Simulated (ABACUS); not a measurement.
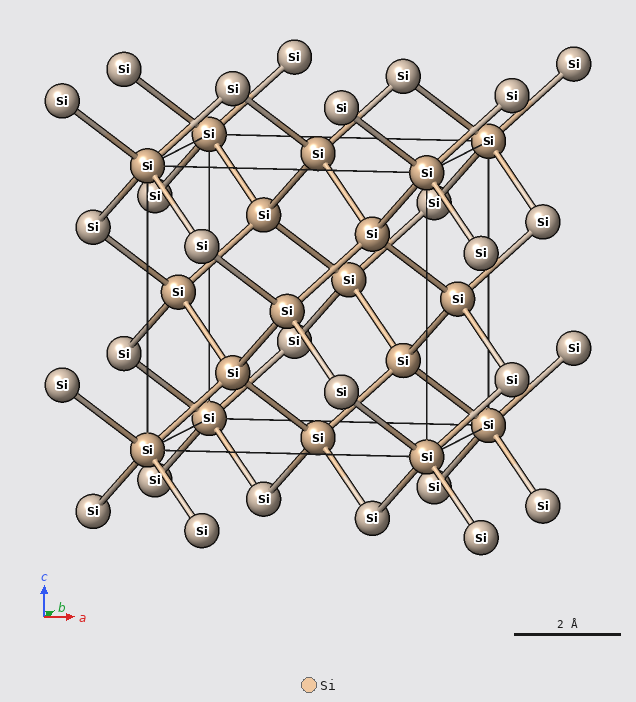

Figure 1. The structure as given in the input (ball-and-stick view of the cell 4 times as large as that of the calculation, set on its symmetry axes, seen slightly off an axis; neighbours outside the cell are drawn fainter). An atom can appear more than once, as a periodic image.

# Band-structure run of Si

The run: band-structure run of Si (Fd-3m, 2 atoms in the cell). Method and program: Kohn-Sham DFT of a periodic cell, PBE, PseudoDojo NC FR 0.4 PBE standard, no spin polarisation (ABACUS 3.10.1).

The structure derives from a Materials Project entry. It belongs to a series of runs on one base structure; here: bands on the converged density.

### The input
```
INPUT_PARAMETERS
suffix              Si
calculation         nscf
basis_type          lcao
pseudo_dir          ./
orbital_dir         ./
symmetry            -1
dft_functional      pbe
ecutwfc             100.0
pseudo_rcut         7
nspin               1
nbands              14
ks_solver           genelpa
smearing_method     fd
smearing_sigma      0.00367493
scf_thr             1e-07
scf_nmax            100
mixing_type         broyden
mixing_beta         0.7
init_chg            file
out_band            1
```

### File STRU
```
ATOMIC_SPECIES
Si 28.0850 Si.upf

NUMERICAL_ORBITAL
Si_confined-atom_7au_2s2p1d.orb

LATTICE_CONSTANT
1.8897261246

LATTICE_VECTORS
0.0000000000 2.7218511850 2.7218511850
2.7218511850 0.0000000000 2.7218511850
2.7218511850 2.7218511850 0.0000000000

ATOMIC_POSITIONS
Direct

Si
0.0
2
0.0000000000 0.0000000000 0.0000000000 1 1 1
0.2500000000 0.2500000000 0.2500000000 1 1 1
```

### File KPT
```
K_POINTS
12
Line
0.00000000 0.00000000 0.00000000 10 // G
0.50000000 0.00000000 0.50000000 10 // X
0.50000000 0.25000000 0.75000000 10 // W
0.37500000 0.37500000 0.75000000 10 // K
0.00000000 0.00000000 0.00000000 10 // G
0.50000000 0.50000000 0.50000000 10 // L
0.62500000 0.25000000 0.62500000 10 // U
0.50000000 0.25000000 0.75000000 10 // W
0.50000000 0.50000000 0.50000000 10 // L
0.37500000 0.37500000 0.75000000 1 // K
0.62500000 0.25000000 0.62500000 10 // U
0.50000000 0.00000000 0.50000000 1 // X
```

Run on 4 threads of AMD EPYC (Zen 3), 189 GiB of memory available, shared host.

Run as:
```bash
OMP_NUM_THREADS=1 mpirun -np 4 abacus > log
```

### Log
```
ABACUS v3.10.1

               Atomic-orbital Based Ab-initio Computation at UStc

 ------------------------------------------------------------------------------------

 READING GENERAL INFORMATION
                           global_out_dir = OUT.Si/
                           global_in_card = INPUT
                               pseudo_dir = ./
                              orbital_dir = ./
                                    DSIZE = 4
                                    GSIZE = 1

 READING UNITCELL INFORMATION
                                    ntype = 1
                  lattice constant (Bohr) = 1.88973
              lattice constant (Angstrom) = 1

 READING ATOM TYPE 1
                               atom label = Si
                      L=0, number of zeta = 2
                      L=1, number of zeta = 2
                      L=2, number of zeta = 1
             number of atom for this type = 2

                        TOTAL ATOM NUMBER = 2
DIRECT COORDINATES
    atom                   x                   y                   z     mag                  vx                  vy                  vz
taud_Si1            0.0000000000        0.0000000000        0.0000000000  0.0000        0.0000000000        0.0000000000        0.0000000000
taud_Si2            0.2500000000        0.2500000000        0.2500000000  0.0000        0.0000000000        0.0000000000        0.0000000000

                          Volume (Bohr^3) = 272.157
                             Volume (A^3) = 40.3295

 Lattice vectors: (Cartesian coordinate: in unit of a_0)
                   +0            +2.72185            +2.72185
             +2.72185                  +0            +2.72185
             +2.72185            +2.72185                  +0
 Reciprocal vectors: (Cartesian coordinate: in unit of 2 pi/a_0)
            -0.183699           +0.183699           +0.183699
            +0.183699           -0.183699           +0.183699
            +0.183699           +0.183699           -0.183699
 The esolver type has been set to : ksdft_lcao

                PAO radial cut off (Bohr) = 7

 Read in pseudopotential file is Si.upf
                     pseudopotential type = NC
          exchange-correlation functional = PBE
                 nonlocal core correction = 1
                        valence electrons = 4
                                     lmax = 2
                           number of zeta = 2
                     number of projectors = 6
                           L of projector = 0
                           L of projector = 0
                           L of projector = 1
                           L of projector = 1
                           L of projector = 2
                           L of projector = 2
     initial pseudo atomic orbital number = 8

 SETUP THE ELECTRONS NUMBER
            electron number of element Si = 4
      total electron number of element Si = 8
            AUTOSET number of electrons:  = 8
                           occupied bands = 4
                                   NLOCAL = 26
                                   NBANDS = 14
                                   NBANDS = 14
                                   NLOCAL = 26

 SETUP THE PLANE WAVE BASIS
 energy cutoff for charge/potential (unit:Ry) = 400
            fft grid for charge/potential = [ 48, 48, 48 ]
                        fft grid division = [ 4, 4, 4 ]
        big fft grid for charge/potential = [ 12, 12, 12 ]
                                     nbxx = 432
                                     nrxx = 27648

 SETUP PLANE WAVES FOR CHARGE/POTENTIAL
                    number of plane waves = 36685
                         number of sticks = 1459

 PARALLEL PW FOR CHARGE/POTENTIAL
     PROC   COLUMNS(POT)             PW
        1            365           9172
        2            365           9172
        3            364           9170
        4            365           9171
 --------------- sum -------------------
        4           1459          36685
                            number of |g| = 358
                                  max |g| = 36.1748
                                  min |g| = 0

----------- Double Check Mixing Parameters Begin ------------
mixing_type: broyden
mixing_beta: 0.7
mixing_gg0: 1
mixing_gg0_min: 0.1
mixing_ndim: 8
----------- Double Check Mixing Parameters End ------------

 SETUP K-POINTS
                                    nspin = 1
                                   nkstot = 102
K-POINTS DIRECT COORDINATES
 KPOINTS    DIRECT_X    DIRECT_Y    DIRECT_Z  WEIGHT
       1  0.00000000  0.00000000  0.00000000  1.0000
       2  0.05000000  0.00000000  0.05000000  1.0000
       3  0.10000000  0.00000000  0.10000000  1.0000
       4  0.15000000  0.00000000  0.15000000  1.0000
       5  0.20000000  0.00000000  0.20000000  1.0000
       6  0.25000000  0.00000000  0.25000000  1.0000
       7  0.30000000  0.00000000  0.30000000  1.0000
       8  0.35000000  0.00000000  0.35000000  1.0000
       9  0.40000000  0.00000000  0.40000000  1.0000
      10  0.45000000  0.00000000  0.45000000  1.0000
      11  0.50000000  0.00000000  0.50000000  1.0000
      12  0.50000000  0.02500000  0.52500000  1.0000
      13  0.50000000  0.05000000  0.55000000  1.0000
      14  0.50000000  0.07500000  0.57500000  1.0000
      15  0.50000000  0.10000000  0.60000000  1.0000
      16  0.50000000  0.12500000  0.62500000  1.0000
      17  0.50000000  0.15000000  0.65000000  1.0000
      18  0.50000000  0.17500000  0.67500000  1.0000
      19  0.50000000  0.20000000  0.70000000  1.0000
      20  0.50000000  0.22500000  0.72500000  1.0000
      21  0.50000000  0.25000000  0.75000000  1.0000
      22  0.48750000  0.26250000  0.75000000  1.0000
      23  0.47500000  0.27500000  0.75000000  1.0000
      24  0.46250000  0.28750000  0.75000000  1.0000
      25  0.45000000  0.30000000  0.75000000  1.0000
      26  0.43750000  0.31250000  0.75000000  1.0000
      27  0.42500000  0.32500000  0.75000000  1.0000
      28  0.41250000  0.33750000  0.75000000  1.0000
      29  0.40000000  0.35000000  0.75000000  1.0000
      30  0.38750000  0.36250000  0.75000000  1.0000
[... 72 further k points ...]

           k-point number in this process = 102
       minimum distributed K point number = 102

[... K-POINTS CARTESIAN COORDINATES: 102 rows ...]

[... K-POINTS DIRECT COORDINATES: 102 rows ...]

 SETUP PLANE WAVES FOR WAVE FUNCTIONS
     energy cutoff for wavefunc (unit:Ry) = 100
              fft grid for wave functions = [ 48, 48, 48 ]
                    number of plane waves = 5601
                         number of sticks = 421

 PARALLEL PW FOR WAVE FUNCTIONS
     PROC   COLUMNS(POT)             PW
        1            105           1400
        2            106           1402
        3            105           1399
        4            105           1400
 --------------- sum -------------------
        4            421           5601

 SET NONLOCAL PSEUDOPOTENTIAL PROJECTORS
 max number of nonlocal projetors among all species is 6

 -------------------------------------------
 NONSELF-CONSISTENT
 -------------------------------------------

 SETUP SEARCHING RADIUS FOR PROGRAM TO SEARCH ADJACENT ATOMS
                  longest orb rcut (Bohr) = 7
   longest nonlocal projector rcut (Bohr) = 1.94
                     search radius (Bohr) = 17.9
              searching radius is (Bohr)) = 17.9
         searching radius unit is (Bohr)) = 1.89
                         PeriodicBoundary = 1
                        Radius(unit:lat0) = 9.46
                                   glayer = [ 5, 5, 5 ]
                             glayer_minus = [ 4, 4, 4 ]

Find the coordinate range of the input atom(unit:lat0).
                                  min_tau = [ -21.8, -21.8, -21.8 ]
                                  max_tau = [ 23.1, 23.1, 23.1 ]
                                BoxNumber = [ 9, 9, 9 ]

 SETUP EXTENDED REAL SPACE GRID FOR GRID INTEGRATION
                          real space grid = [ 48, 48, 48 ]
                 big cell numbers in grid = [ 12, 12, 12 ]
             meshcell numbers in big cell = [ 4, 4, 4 ]
                        extended fft grid = [ 15, 15, 15 ]
                dimension of extened grid = [ 43, 43, 43 ]
                            UnitCellTotal = 125
              Atom number in sub-FFT-grid = 2
    Local orbitals number in sub-FFT-grid = 26
                                ParaV.nnr = 12427
                                 init_chg = file
 try to read charge from file
 Read in the charge density: OUT.Si//Si-CHARGE-DENSITY.restart

 LCAO ALGORITHM --------------- ION=   1  ELEC=   1--------------------------------
[... levels at 102 k points of this process ...]

 Density error is 0.00000000000
----------------------------------------------------------
     Energy           Rydberg                 eV
----------------------------------------------------------
 E_KohnSham     -16.9243023554       -230.2669467085
 E_KS(sigma->0) -16.9242985866       -230.2668954317
 E_Harris       -16.9243023554       -230.2669467085
 E_band         0.6503056236         8.8478619225
 E_one_elec     4.9109758159         66.8172538364
 E_Hartree      1.0980660593         14.9399551874
 E_xc           -6.1766776637        -84.0380109360
 E_Ewald        -16.7566590294       -227.9860422428
 E_entropy(-TS) -0.0000075375        -0.0001025535
 E_descf        0.0000000000         0.0000000000
 E_exx          0.0000000000         0.0000000000
 E_Fermi        0.4798175330         6.5282524489
----------------------------------------------------------

 charge density convergence is achieved
 final etot is -230.26694671 eV
 EFERMI = 6.5282524489 eV

 STATE ENERGY(eV) AND OCCUPATIONS    NSPIN == 1
 1/102 kpoint (Cartesian) = 0.0000 0.0000 0.0000 (1160 pws)
       1       -5.68412      0.0196078
       2        6.17608      0.0195907
       3        6.17608      0.0195907
       4        6.17608      0.0195907
       5        8.74275    1.14174e-21
       6        8.74275    1.14174e-21
       7        8.74275    1.14174e-21
       8        9.64270    1.74034e-29
       9        13.8947    2.03356e-66
      10        13.8947    2.03356e-66
      11        15.1241    4.26539e-77
      12        18.1916        0.00000
      13        18.1916        0.00000
      14        18.1916        0.00000

 2/102 kpoint (Cartesian) = 0.0000 0.018370 0.0000 (1151 pws)
       1       -5.64131      0.0196078
       2        5.89444      0.0196078
       3        6.00142      0.0196073
       4        6.00142      0.0196073
       5        8.64428    8.18233e-21
       6        8.97405    1.11811e-23
       7        8.97405    1.11811e-23
       8        9.91619    7.33153e-32
       9        13.5914    8.75591e-64
      10        13.9435    7.65931e-67
      11        15.3051    1.14109e-78
      12        18.3055        0.00000
      13        18.3055        0.00000
      14        18.5953        0.00000

 3/102 kpoint (Cartesian) = 0.0000 0.036740 0.0000 (1154 pws)
       1       -5.51305      0.0196078
       2        5.23009      0.0196078
       3        5.60328      0.0196078
       4        5.60328      0.0196078
       5        8.38425    1.48410e-18
       6        9.54058    1.34177e-28
       7        9.54058    1.34177e-28
       8        10.4942    6.98941e-37
       9        12.9920    1.41041e-58
      10        14.0901    4.08120e-68
      11        15.8110    4.60960e-83
      12        18.6384        0.00000
      13        18.6384        0.00000
      14        19.5912        0.00000

 4/102 kpoint (Cartesian) = 0.0000 0.055110 0.0000 (1158 pws)
       1       -5.29990      0.0196078
       2        4.40928      0.0196078
       3        5.14342      0.0196078
       4        5.14342      0.0196078
       5        8.03787    1.51370e-15
       6        10.2764    5.45099e-35
       7        10.2764    5.45099e-35
       8        10.8079    1.31746e-39
       9        12.7562    1.57361e-56
      10        14.3349    3.05051e-70
      11        16.5598        0.00000
      12        19.1389        0.00000
      13        19.1389        0.00000
      14        20.8764        0.00000

 5/102 kpoint (Cartesian) = 0.0000 0.073479 0.0000 (1147 pws)
       1       -5.00286      0.0196078
       2        3.53431      0.0196078
       3        4.69763      0.0196078
       4        4.69763      0.0196078
       5        7.67490    2.15144e-12
       6        10.4101    3.76287e-36
       7        11.1002    3.81352e-42
       8        11.1002    3.81352e-42
       9        13.3349    1.48239e-61
      10        14.6787    3.15189e-73
      11        17.4674        0.00000
      12        19.6714        0.00000
      13        19.6714        0.00000
      14        22.1607        0.00000

 6/102 kpoint (Cartesian) = 0.0000 0.091849 0.0000 (1145 pws)
       1       -4.62344      0.0196078
       2        2.64479      0.0196078
       3        4.29774      0.0196078
       4        4.29774      0.0196078
       5        7.34426    1.60198e-09
       6        9.69945    5.59422e-30
       7        11.9752    9.56020e-50
       8        11.9752    9.56020e-50
       9        14.2716    1.08338e-69
      10        15.1225    4.40539e-77
      11        18.4537        0.00000
      12        20.0505        0.00000
      13        20.0505        0.00000
      14        23.2784        0.00000

[... levels at 96 further k points ...]

 --------------------------------------------
 !FINAL_ETOT_IS -230.2669467084691 eV
 --------------------------------------------

 Output bands in file: OUT.Si/BANDS_1.dat
```

### Standard output
```
ABACUS v3.10.1

               Atomic-orbital Based Ab-initio Computation at UStc

4,OpenMP thread number: 1,Total thread number: 4,Local thread limit: 64
 UNIFORM GRID DIM        : 48 * 48 * 48
 UNIFORM GRID DIM(BIG)   : 12 * 12 * 12
 ---------------------------------------------------------
 ---------------------------------------------------------
 SPIN    KPOINTS         PROCESSORS  THREADS     NBASE
 1       102             4           4           26
 ---------------------------------------------------------
 Use Systematically Improvable Atomic bases
 ---------------------------------------------------------
 ELEMENT ORBITALS        NBASE       NATOM       XC
 Si      2s2p1d-7au      13          2
 ---------------------------------------------------------
 Initial plane wave basis and FFT box
 ---------------------------------------------------------
 -------------------------------------------
 NONSELF-CONSISTENT :
 -------------------------------------------
 START CHARGE      : file
 ITER       ETOT/eV          EDIFF/eV         DRHO     TIME/s
 GE1     -2.30266947e+02   0.00000000e+00   0.0000e+00   0.42
```

### Key numbers

| quantity | value |
| --- | --- |
| outcome | converged |
| space group (tolerance 0.01 Å) | Fd-3m (227) |
| electrons treated | 8 |
| gap on the band path | 0.64 eV |
| wall time | 1.3 s (CPU time 3.9 s) |
| peak memory | 0.4 GiB |

### Notes

Points of doubt noted for this run: home made orbitals.
